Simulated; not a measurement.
**Run report: TiO2, geometry relaxation (part 1 of 2)**

TiO2 (6 atoms in the cell), computed with DFT r2SCAN, scalar-relativistic, plane waves, PAW, no spin polarisation.

The structure was made by swapping elements on the sites of another compound; it need not be a known phase. It belongs to a series of runs on one base structure; here: Hf -> Ti on all its sites, cell and atoms relaxed.

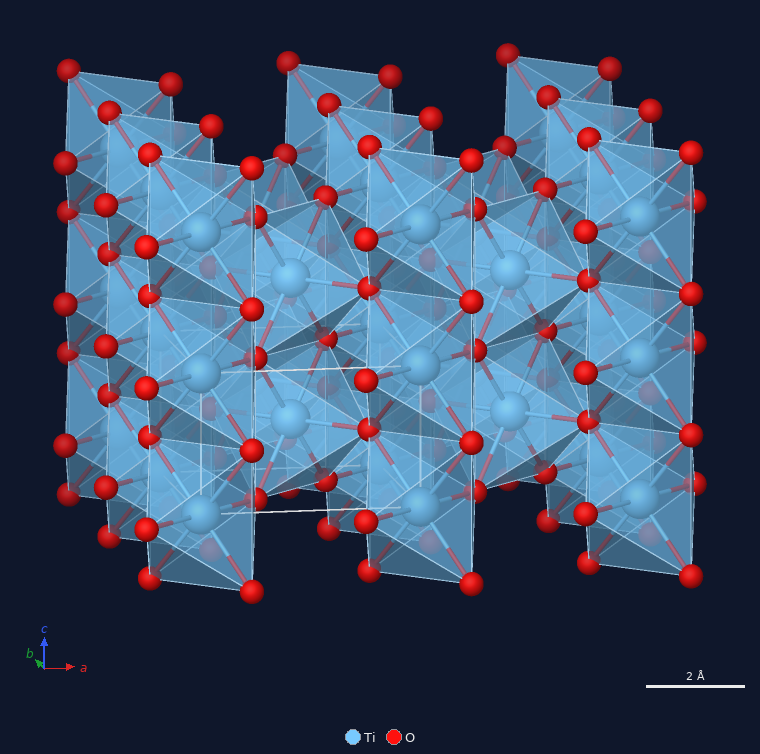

**Figure 1.** The starting structure (polyhedral view of the cell of the calculation, repeated 2 × 2 × 2, seen slightly off an axis; polyhedra are completed across the faces of the cell). An atom can appear more than once, as a periodic image.

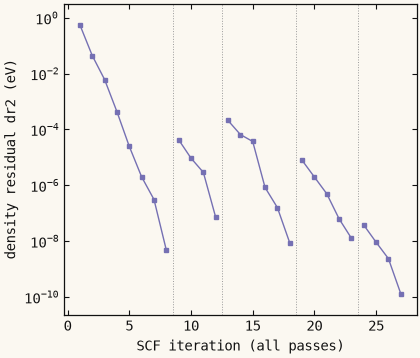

**Figure 2.** Convergence of the self-consistent field: density residual dr2 against the SCF iteration. The dotted lines part the SCF passes of the relaxation: geometry steps, rejected trials and re-solves on a re-selected basis. The 5 passes take 4 to 8 iterations each, 27 in all.

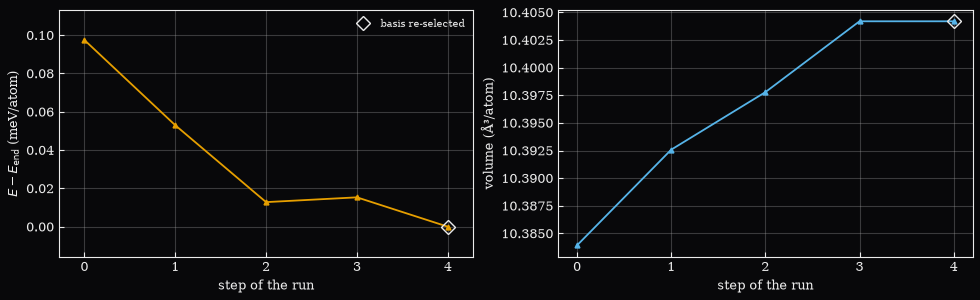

**Figure 3.** Progress of the relaxation, step by step (the first geometry is step 0 here and step 1 in the log). The atoms keep their places relative to the cell (all moves are under 0.005 Å). The volume changes by +0.2 %, with a = b 4.590 → 4.597 Å (+0.2 %), c 2.957 → 2.954 Å (−0.1 %). Among the contacts that change: Ti1–O4 1.975 → 1.980 Å. The space group stays P4_2/mnm (No. 136). The energy falls by 0.1 meV per atom in 3 geometry steps. The largest force component goes from 0.037 to 0.00022 eV/Å. Pressure: 0.18 GPa at the start and −0.06 GPa at the end. A last SCF at the same geometry on a re-selected plane-wave basis shifts the energy by next to nothing (0.0 meV per atom). (Atoms are counted from 1 in the order of the input.)

These pictures come from the run below.

## The input
```yaml
crystal:
  lattice:
    - [4.5901236212, 0.0, 0.0]
    - [0.0, 4.5901236212, 0.0]
    - [0.0, 0.0, 2.9570843107]
  atoms:
    - { symbol: Ti, position: [0.0, 0.0, 0.0] }
    - { symbol: Ti, position: [0.5, 0.5, 0.5] }
    - { symbol: O, position: [0.1958262245, 0.8041737755, 0.5] }
    - { symbol: O, position: [0.3041737755, 0.3041737755, 0.0] }
    - { symbol: O, position: [0.6958262245, 0.6958262245, 0.0] }
    - { symbol: O, position: [0.8041737755, 0.1958262245, 0.5] }
basis:
  ecutwfc: 500
kpoints:
  mp_grid: { grid: [6, 6, 10] }
hamiltonian:
  xc: r2scan
scf:
  occupations: { method: gaussian, width: 0.02 }
output:
  forces: true
  stress: true
  eigenvalues: true
relax:
  adjacent_minimum: "off"
  f_tol: 0.01
  max_steps: 60
  cell: { stress_tol: 0.1 }
```

Run as:
```bash
dft run input.yaml --threads 2 --pin off --max-ram 5120MiB --backend cpu --events-out ev --progress --plain --runs-dir out
```

## What the program printed
```
Engine: dft, x86_64-unknown-linux-gnu
Pseudopotentials: kind: paw
Pseudopotential: Ti, paw, valence charge 12, recommended cutoff 500 eV (meta_gga), Ti.paw
Pseudopotential: O, paw, valence charge 6, recommended cutoff 500 eV (meta_gga), O.paw
Functional definition: r2SCAN
  parameter k0 = 0.174
  parameter k1 = 0.065
  parameter a1 = 4.9479
  exchange = r2scan_x(k0 = k0, k1 = k1, a1 = a1)
  correlation = r2scan_c
Crystal: 6 atoms, lattice volume = 62.304 Å³
Basis set: ecut = 500 eV, 1559 PW (Γ), exchange–correlation on 144×144×96 points (64 copies of the dense FFT grid, shifted against one another)
Bands: 30, of which v1, the nominal top of the filled ones, is band 24 counted from 1 (23 counted from 0)
Symmetry: 16 space group operations
Space group: P42/mnm (ITA 136), of the structure as read, at distance tolerance 4.0e-5 Å
k-points: 60 of 360
Non-local potential: Ti, projectors of the file, l = 0: 3, l = 1: 2, l = 2: 3, l = 3: 1
Non-local potential: O, projectors of the file, l = 0: 2, l = 1: 2, l = 2: 1
PAW form: soft (Blöchl's): semilocal exchange-correlation on the pseudo side does not see the compensation charge
PAW frozen core: Ti, regenerated for the run's functional (the file was generated under x = pbe(κ = 0.804, μ = 0.2195149727645171), c = pbe(β = 0.06672455060314922))
PAW frozen core: O, regenerated for the run's functional (the file was generated under x = pbe(κ = 0.804, μ = 0.2195149727645171), c = pbe(β = 0.06672455060314922))
PAW one-centre angular grid: Ti, 590 points (default); XC on 160 Gauss nodes
PAW one-centre angular grid: O, 302 points (default); XC on 160 Gauss nodes
Initial density: superposition of atomic densities (neutral atoms: chi_scale 0, normalization atom), corrected by the library's trained network
Initial wavefunctions: pseudopotential atomic-orbital guess
Functional: x = r2scan, c = r2scan; τ floored in thin density (d = 2e-4 eV/Å³)
SCF iter   1: F=—  HF=-7292.561968 eV  |F-HF|=—  |Δ(HF+E_count)|=         —  Δρ=2.75e-2  dr2=5.50e-1  dr2_τ=3.86e-1  ethr=1.77e-3  ⟨swp⟩=5.9  Hψ=7423  notcnv=0
preconditioner: auto → Resta (q_TF=auto, 2.612 Å⁻¹)  ε∞=7.3  [insulator: Δε(μ)=2.722 eV  Ē_g=10.565 eV  σ=0.020 eV  W_gap=1.00  n_scr=18 (ndim 8)  ℏωp=26.6 eV  f_vac=0.015  D(μ)=0.00/eV (n_scr^D=0)  ε∞_Penn≈7.3]
SCF iter   2: F=—  HF=-7292.582869 eV  |F-HF|=—  |Δ(HF+E_count)|=   2.09e-2  Δρ=1.22e-2  dr2=4.39e-2  dr2_τ=2.80e-2  ethr=1.15e-3  ⟨swp⟩=3.0  Hψ=3954  notcnv=0  defer=91
SCF iter   3: F=—  HF=-7292.577507 eV  |F-HF|=—  |Δ(HF+E_count)|=   5.36e-3  Δρ=4.04e-3  dr2=6.09e-3  dr2_τ=5.38e-4  ethr=9.15e-5  ⟨swp⟩=2.0  Hψ=2938  notcnv=0  defer=91
SCF iter   4: F=—  HF=-7292.577297 eV  |F-HF|=—  |Δ(HF+E_count)|=   2.11e-4  Δρ=1.17e-3  dr2=4.28e-4  dr2_τ=1.06e-4  ethr=1.27e-5  ⟨swp⟩=2.0  Hψ=2688  notcnv=0  defer=91
SCF iter   5: F=—  HF=-7292.577364 eV  |F-HF|=—  |Δ(HF+E_count)|=   6.70e-5  Δρ=1.84e-4  dr2=2.45e-5  dr2_τ=1.49e-6  ethr=8.91e-7  ⟨swp⟩=2.1  Hψ=2776  notcnv=0  defer=91
SCF iter   6: F=—  HF=-7292.577370 eV  |F-HF|=—  |Δ(HF+E_count)|=   6.09e-6  Δρ=4.81e-5  dr2=1.99e-6  dr2_τ=9.77e-8  ethr=5.10e-8  ⟨swp⟩=2.0  Hψ=3164  notcnv=0  defer=91
SCF iter   7: F=—  HF=-7292.577370 eV  |F-HF|=—  |Δ(HF+E_count)|=   5.63e-8  Δρ=2.05e-5  dr2=3.08e-7  dr2_τ=1.53e-8  ethr=4.15e-9  ⟨swp⟩=2.2  Hψ=2543  notcnv=0  defer=91
SCF iter   8: F=-7292.577370 eV  HF=-7292.577370 eV  |F-HF|=2.37e-9  |Δ(HF+E_count)|=   2.48e-8  Δρ=2.59e-6  dr2=4.73e-9  dr2_τ=8.00e-11  ethr=2.08e-10  ⟨swp⟩=8.7  Hψ=6792  notcnv=0
SCF 1 converged in 8 iterations: F = -7292.577370 eV  dr2 = 4.73e-9
  greatest PAW one-centre occupation: 1.000 electrons in one spin orbital (limit 2), on the Ti atom at site 1 (counted from 0), in its partial waves of l = 0
relax step   1: F+E_penalty+E_count = -7292.57736967 eV  Δ(F+E_penalty+E_count) = +0.000e0 eV  max|allowed force component| = 3.721e-2 eV/Å  Δτ_max = 0.0000 Å  P = +0.182 GPa  Ω = 62.304 Å³  (8 SCF iters, dr2 threshold 1.00e-7 eV, accepted)
Crystal: 6 atoms, lattice volume = 62.355 Å³
Initial density: handed on by an earlier stage of this run
Initial wavefunctions: those handed on with the density
iter 1 solved again at ethr=8.30e-8 eV; its pass at ethr=3.10e-3 eV (dr2=3.98e-5 eV) is discarded
SCF iter   1: F=—  HF=-7292.577605 eV  |F-HF|=—  |Δ(HF+E_count)|=         —  Δρ=2.65e-4  dr2=4.26e-5  dr2_τ=1.61e-4  ethr=8.30e-8  ⟨swp⟩=2.0  Hψ=9605  notcnv=0
preconditioner: auto → Resta (q_TF=auto, 2.612 Å⁻¹)  ε∞=7.9  [insulator: Δε(μ)=2.205 eV  Ē_g=10.100 eV  σ=0.020 eV  W_gap=1.00  n_scr=18 (ndim 8)  ℏωp=26.6 eV  f_vac=0.020  D(μ)=0.00/eV (n_scr^D=0)  ε∞_Penn≈7.9]
SCF iter   2: F=—  HF=-7292.577638 eV  |F-HF|=—  |Δ(HF+E_count)|=   3.31e-5  Δρ=1.31e-4  dr2=9.34e-6  dr2_τ=1.29e-6  ethr=8.30e-8  ⟨swp⟩=2.0  Hψ=2779  notcnv=0
SCF iter   3: F=—  HF=-7292.577637 eV  |F-HF|=—  |Δ(HF+E_count)|=   1.58e-6  Δρ=6.75e-5  dr2=2.89e-6  dr2_τ=1.82e-7  ethr=1.95e-8  ⟨swp⟩=2.5  Hψ=2629  notcnv=0
SCF iter   4: F=-7292.577637 eV  HF=-7292.577636 eV  |F-HF|=3.26e-8  |Δ(HF+E_count)|=   4.35e-7  Δρ=1.67e-5  dr2=7.11e-8  dr2_τ=8.28e-9  ethr=8.28e-10  ⟨swp⟩=3.0  Hψ=6646  notcnv=0
SCF 2 converged in 4 iterations: F = -7292.577637 eV  dr2 = 7.11e-8
relax step   2: F+E_penalty+E_count = -7292.57763650 eV  Δ(F+E_penalty+E_count) = -2.668e-4 eV  max|allowed force component| = 2.906e-2 eV/Å  Δτ_max = 0.0007 Å  P = +0.046 GPa  Ω = 62.355 Å³  energy of the carried Pulay correction = -3.499e-5 eV  (4 SCF iters, dr2 threshold 3.97e-7 eV, accepted)
Crystal: 6 atoms, lattice volume = 62.387 Å³
iter 1 solved again at ethr=3.88e-7 eV; its pass at ethr=3.10e-3 eV (dr2=1.86e-4 eV) is discarded
SCF iter   1: F=—  HF=-7292.577844 eV  |F-HF|=—  |Δ(HF+E_count)|=         —  Δρ=5.62e-4  dr2=2.09e-4  dr2_τ=1.26e-3  ethr=3.88e-7  ⟨swp⟩=2.0  Hψ=9601  notcnv=0
preconditioner: auto → Resta (q_TF=auto, 2.612 Å⁻¹)  ε∞=7.9  [insulator: Δε(μ)=2.218 eV  Ē_g=10.103 eV  σ=0.020 eV  W_gap=1.00  n_scr=18 (ndim 8)  ℏωp=26.6 eV  f_vac=0.020  D(μ)=0.00/eV (n_scr^D=0)  ε∞_Penn≈7.9]
SCF iter   2: F=—  HF=-7292.577897 eV  |F-HF|=—  |Δ(HF+E_count)|=   5.34e-5  Δρ=3.24e-4  dr2=6.56e-5  dr2_τ=3.67e-6  ethr=3.88e-7  ⟨swp⟩=3.0  Hψ=3609  notcnv=0
SCF iter   3: F=—  HF=-7292.577883 eV  |F-HF|=—  |Δ(HF+E_count)|=   1.42e-5  Δρ=2.47e-4  dr2=3.70e-5  dr2_τ=5.07e-6  ethr=1.37e-7  ⟨swp⟩=2.0  Hψ=2760  notcnv=0
SCF iter   4: F=—  HF=-7292.577877 eV  |F-HF|=—  |Δ(HF+E_count)|=   5.91e-6  Δρ=5.73e-5  dr2=8.33e-7  dr2_τ=9.25e-8  ethr=7.72e-8  ⟨swp⟩=2.2  Hψ=2527  notcnv=0
SCF iter   5: F=—  HF=-7292.577877 eV  |F-HF|=—  |Δ(HF+E_count)|=   5.25e-7  Δρ=2.01e-5  dr2=1.58e-7  dr2_τ=1.20e-8  ethr=3.05e-10  ⟨swp⟩=5.0  Hψ=7048  notcnv=0
SCF iter   6: F=-7292.577878 eV  HF=-7292.577878 eV  |F-HF|=1.05e-9  |Δ(HF+E_count)|=   6.89e-8  Δρ=3.51e-6  dr2=8.67e-9  dr2_τ=4.91e-10  ethr=3.05e-10  ⟨swp⟩=4.1  Hψ=5532  notcnv=0
SCF 3 converged in 6 iterations: F = -7292.577878 eV  dr2 = 8.67e-9
relax step   3: F+E_penalty+E_count = -7292.57787753 eV  Δ(F+E_penalty+E_count) = -2.410e-4 eV  max|allowed force component| = 5.325e-3 eV/Å  Δτ_max = 0.0024 Å  P = +0.118 GPa  Ω = 62.387 Å³  energy of the carried Pulay correction = -5.602e-5 eV  (6 SCF iters, dr2 threshold 1.46e-7 eV, accepted)
Crystal: 6 atoms, lattice volume = 62.425 Å³
iter 1 solved again at ethr=1.88e-8 eV; its pass at ethr=3.10e-3 eV (dr2=9.02e-6 eV) is discarded
```

Time and hardware: the r2SCAN cell relaxation behind this (6 atoms in its input) took 38 s of wall time on 2 threads of Intel Xeon Platinum 8259CL (Skylake/Cascade Lake), with a peak memory of 0.63 GiB. The host was shared with other jobs. The program was a development build.
